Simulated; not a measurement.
# CaZnBr4: single-point calculation

System: CaZnBr4 (6 atoms in the cell).
Method: DFT PBE, scalar-relativistic, plane waves, PAW, no spin polarisation.

The structure was made by a generator, so it may or may not be a known phase.

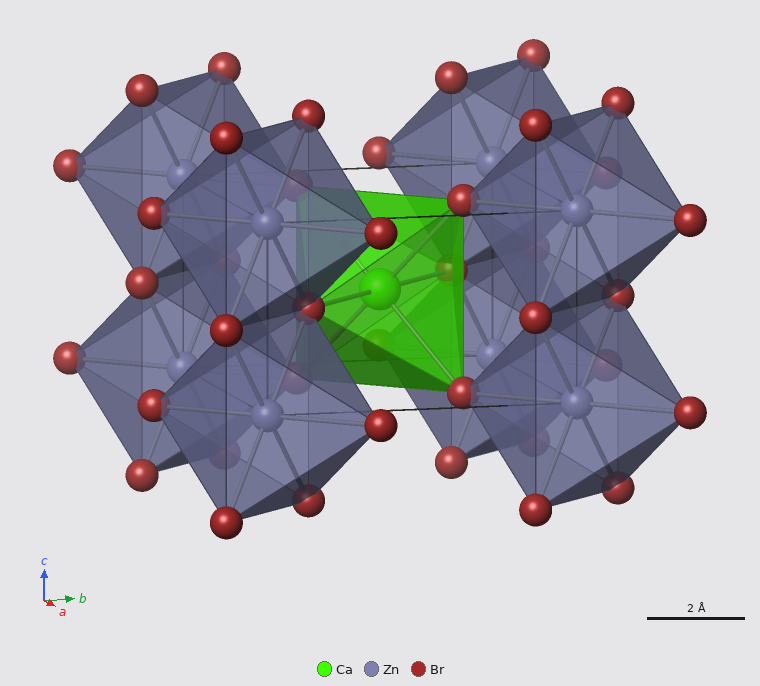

The input geometry (polyhedral view of the cell of the calculation, seen slightly off an axis; polyhedra are completed across the faces of the cell). An atom can appear more than once, as a periodic image.

## The input
```yaml
crystal:
  lattice:
    - [4.7250966211, -4.7148070081, 0.0]
    - [4.7250966211, 4.7148070081, 0.0]
    - [0.0, 0.0, 4.0554200322]
  atoms:
    - { symbol: Ca, position: [0.5, 0.5, 0.5] }
    - { symbol: Zn, position: [0.0, 0.0, 0.0] }
    - { symbol: Br, position: [0.817328546, 0.182671454, 0.5] }
    - { symbol: Br, position: [0.2882808466, 0.2882808466, 0.0] }
    - { symbol: Br, position: [0.7117191534, 0.7117191534, 0.0] }
    - { symbol: Br, position: [0.182671454, 0.817328546, 0.5] }
basis:
  ecutwfc: 420
kpoints:
  mp_grid: { grid: [4, 4, 8] }
hamiltonian:
  xc: pbe
scf:
  occupations: { method: gaussian, width: 0.02 }
output:
  forces: false
  stress: false
  eigenvalues: true
  eigenstates:
    kpoints:
      - [0.0, 0.0, 0.0]
      - [0.01504045, 0.01504045, 0.0]
      - [-0.01504045, -0.01504045, 0.0]
      - [-0.015007697, 0.015007697, 0.0]
      - [0.015007697, -0.015007697, 0.0]
      - [0.0, 0.0, 0.012908803]
      - [0.0, 0.0, -0.012908803]
      - [2.316e-05, 0.021247248, 0.0]
      - [-2.316e-05, -0.021247248, 0.0]
      - [0.010635204, 0.010635204, 0.009127902]
      - [-0.010635204, -0.010635204, -0.009127902]
      - [-0.010612044, 0.010612044, 0.009127902]
      - [0.010612044, -0.010612044, -0.009127902]
      - [1.891e-05, 0.017348305, 0.007452901]
      - [-1.891e-05, -0.017348305, -0.007452901]
      - [0.0, 0.0, 0.0]
      - [0.01504045, 0.01504045, 0.0]
      - [-0.01504045, -0.01504045, 0.0]
      - [-0.015007697, 0.015007697, 0.0]
      - [0.015007697, -0.015007697, 0.0]
      - [0.0, 0.0, 0.012908803]
      - [0.0, 0.0, -0.012908803]
      - [2.316e-05, 0.021247248, 0.0]
      - [-2.316e-05, -0.021247248, 0.0]
      - [0.010635204, 0.010635204, 0.009127902]
      - [-0.010635204, -0.010635204, -0.009127902]
      - [-0.010612044, 0.010612044, 0.009127902]
      - [0.010612044, -0.010612044, -0.009127902]
      - [1.891e-05, 0.017348305, 0.007452901]
      - [-1.891e-05, -0.017348305, -0.007452901]
    e_range: [-3.598306, 3.598306]
checkpoint:
  read: start.run
  write: ck
  compress: false
  write_wavefunctions: false
  write_every: 100000
```

Command:
```bash
dft run input.yaml --threads 1 --pin off --max-ram 2560MiB --backend cpu --events-out ev --progress --plain --runs-dir out
```

## Log
```
Warning: checkpoint.read: basis.xc_grid differs: saved 2, current 1 (points along each axis for each point of the dense box; where the key is left out runs that use forces, runs that use the stress, dielectric runs by a finite field, finite-displacement phonons, runs of phonons.displacement_patterns under a GGA or a meta-GGA, phonons by method: dfpt, dielectric runs by the response, runs on support functions, runs on PAW files under a meta-GGA or a hybrid on one, runs at kind: all_electron or under a hybrid on a GGA, runs under a text's formulas of a gradient, and runs on PAW files that evaluate rPW86 or Becke's exchange or LYP's correlation can take a finer level, which can go by the root key accuracy; a number is taken as typed: the saved number, typed, holds this deck to the state's level, where the deck is accepted there); the SCF iterates at this deck's level from the saved density; a trajectory continued from that state goes on on another energy surface; basis.xc_grid: 2, typed and accepted, keeps it on the saved one
Engine: dft, x86_64-unknown-linux-gnu
Pseudopotentials: kind: paw
Pseudopotential: Ca, paw, valence charge 10, recommended cutoff 420 eV (normal), Ca.paw
Pseudopotential: Zn, paw, valence charge 12, recommended cutoff 420 eV (normal), Zn.paw
Pseudopotential: Br, paw, valence charge 7, recommended cutoff 420 eV (normal), Br.paw
Functional definition: PBE
  parameter kappa = 0.804
  parameter beta = 0.06672455060314922
  exchange = pbe_x(kappa = kappa, mu = beta*pi^2/3)
  correlation = pbe_c(beta = beta)
Crystal: 6 atoms, lattice volume = 180.693 Å³
Basis set: ecut = 420 eV, 3517 PW (Γ)
Bands: 31, of which v1, the nominal top of the filled ones, is band 25 counted from 1 (24 counted from 0)
Symmetry: 8 space group operations
Space group: Cmmm (ITA 65), of the structure as read, at distance tolerance 5.7e-5 Å
k-points: 35 of 128
Non-local potential: Ca, projectors of the file, l = 0: 3, l = 1: 2, l = 2: 2
Non-local potential: Zn, projectors of the file, l = 0: 2, l = 1: 2, l = 2: 3, l = 3: 1
Non-local potential: Br, projectors of the file, l = 0: 2, l = 1: 2, l = 2: 2
PAW form: soft (Blöchl's): semilocal exchange-correlation on the pseudo side does not see the compensation charge
PAW one-centre angular grid: Ca, 110 points (default); XC on 64 Gauss nodes
PAW one-centre angular grid: Zn, 590 points (default); XC on 64 Gauss nodes
PAW one-centre angular grid: Br, 110 points (default); XC on 64 Gauss nodes
Initial density: read from a saved state, or passed on in memory by an earlier SCF of this step, an earlier step, the calling program or the single point that the run made first
Initial wavefunctions: pseudopotential atomic-orbital guess
Functional: x = pbe(κ = 0.804, μ = 0.2195149727645171), c = pbe(β = 0.06672455060314922)
iter 1 solved again at ethr=1.18e-6 eV; its pass at ethr=3.10e-3 eV (dr2=5.89e-4 eV) is discarded
SCF iter   1: F=—  HF=-16276.803169 eV  |F-HF|=—  |Δ(HF+E_count)|=         —  Δρ=3.70e-6  dr2=2.11e-8  ethr=1.18e-6  ⟨swp⟩=3.7  Hψ=9505  notcnv=0
eigensolver tolerance schedule: the retry pair's looser diagonalisation over-reported the residual by 27977.20 of it (diagonalisation noise at an unbounded share of the residual, at the tolerance the schedule requests for it); recorded, not acted on — ethr = c·dr2/N_el stays at c = 1.0e-1
preconditioner: auto → Resta (q_TF=auto, 2.202 Å⁻¹)  ε∞=4.2  [insulator: Δε(μ)=2.098 eV  Ē_g=10.053 eV  σ=0.020 eV  W_gap=1.00  n_scr=38 (ndim 8)  ℏωp=17.9 eV  f_vac=0.064  D(μ)=0.00/eV (n_scr^D=0)  ε∞_Penn≈4.2]
SCF iter   2: F=—  HF=-16276.803168 eV  |F-HF|=—  |Δ(HF+E_count)|=   2.69e-7  Δρ=1.82e-6  dr2=9.37e-9  ethr=4.21e-11  ⟨swp⟩=7.2  Hψ=4584  notcnv=0
SCF iter   3: F=-16276.803168 eV  HF=-16276.803168 eV  |F-HF|=6.09e-9  |Δ(HF+E_count)|=   9.18e-9  Δρ=1.24e-6  dr2=3.78e-9  ethr=1.87e-11  ⟨swp⟩=1.1  Hψ=2816  notcnv=0
SCF 1 converged in 3 iterations: F = -16276.803168 eV  dr2 = 3.78e-9
  greatest PAW one-centre occupation: 0.995 electrons in one spin orbital (limit 2), on the Ca atom at site 0 (counted from 0), in its partial waves of l = 0
NSCF: frozen V_eff on 30 k-points
SCF converged after 3 iterations
Free energy (F): -16276.803168 eV
Harris-Foulkes:  -16276.803168 eV  (|F-HF|=6.09e-9)
Internal energy: -16276.803168 eV  (E = F + TS)
E sigma→0 (E₀):  -16276.803168 eV
Fermi energy:    3.690516 eV
--- Per-component energies (eV) ---
  E_band       = -273.040062
  E_kinetic    = 941.246129
  E_local      = -4105.566499  (includes V_loc(G=0)·N_el)
  E_nonlocal   = 963.535835
  E_hartree    = 1539.914257
  E_xc         = -1330.811934
  E_vxc        = -635.288126  (∫ρ·V_xc dr)
  E_paw        = -11677.949780  (= ΣΔE_a)
  E_vpaw       = -516.792893  (= ΣTr[D̂ρ^β])
  E_aug_tail   = -0.000357  (compensation charges beyond the density's cutoff)
  E_ewald      = -2607.170820
  E_smearing   = -0.000000  (= −TS)
  E_closure    = 0.000000  (closes the sum)
  Σ components = -16276.803168   (vs F -16276.803168, Δ=0.00e0)
--- Band table (eV; the first three rows and the last of 35) ---
  k-point 0: bands = ["-36.8235", "-17.8570", "-17.8418", "-17.8382", "-11.2249", "-10.6668", "-10.5766", "-10.5605", "-3.2166", "-3.1496", "-3.0731", "-3.0216", "-2.9796", "-1.5843", "0.1554", "0.5446", "0.8541", "0.8612", "1.0822", "1.4811", "2.0597", "2.1129", "2.2957", "2.3139", "2.6414", "4.7397", "7.2161", "7.9159", "8.2891", "8.3252", "8.7862"]
  k-point 1: bands = ["-36.8230", "-17.8561", "-17.8517", "-17.8372", "-11.1804", "-10.6538", "-10.5662", "-10.5615", "-3.1941", "-3.1355", "-3.0667", "-3.0177", "-2.9893", "-1.5664", "0.1797", "0.5224", "0.6230", "0.9077", "1.1508", "1.4123", "1.7029", "1.7472", "2.2167", "2.3112", "2.5753", "5.1792", "7.5414", "8.1304", "8.2550", "8.5533", "8.5892"]
  k-point 2: bands = ["-36.8217", "-17.8840", "-17.8542", "-17.8263", "-11.0636", "-10.6223", "-10.5642", "-10.5487", "-3.1314", "-3.1303", "-3.0297", "-3.0124", "-3.0081", "-1.5413", "0.0124", "0.2542", "0.8253", "0.8503", "1.0709", "1.1774", "1.2238", "1.2634", "2.0470", "2.2279", "2.3720", "5.8817", "7.9564", "8.0971", "8.1150", "8.2069", "8.7230"]
  k-point 34: bands = ["-36.8199", "-17.9289", "-17.8515", "-17.8108", "-10.8391", "-10.5897", "-10.5861", "-10.5429", "-3.1548", "-3.0489", "-3.0079", "-2.9919", "-2.9610", "-1.8035", "-0.6780", "-0.2895", "0.2977", "0.5933", "0.8590", "1.6352", "1.8851", "1.9557", "1.9721", "1.9921", "2.2188", "5.6050", "7.3751", "7.7489", "8.1972", "8.5638", "8.8838"]
```

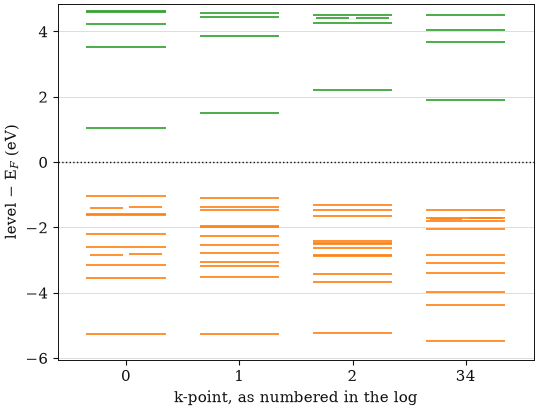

Kohn–Sham levels near the Fermi level (dotted) at the few k-points that the log prints; levels within 0.02 eV of each other stand side by side. Among these points the highest filled and lowest empty levels are 2.10 eV apart, which is the gap on the mesh.

## Results in brief

| quantity | value |
| --- | --- |
| outcome | converged |
| space group (tolerance 0.01 Å) | Cmmm (65) |
| electrons treated | 50 |
| free energy | −16276.8032 eV |
| Fermi energy | 3.691 eV |
| gap on the k-point mesh | 2.10 eV |
| hardware | 1 thread of AMD EPYC (Zen 3), 24 GiB of memory available, shared host |
| wall time | 12 s |
| peak memory | 0.51 GiB |
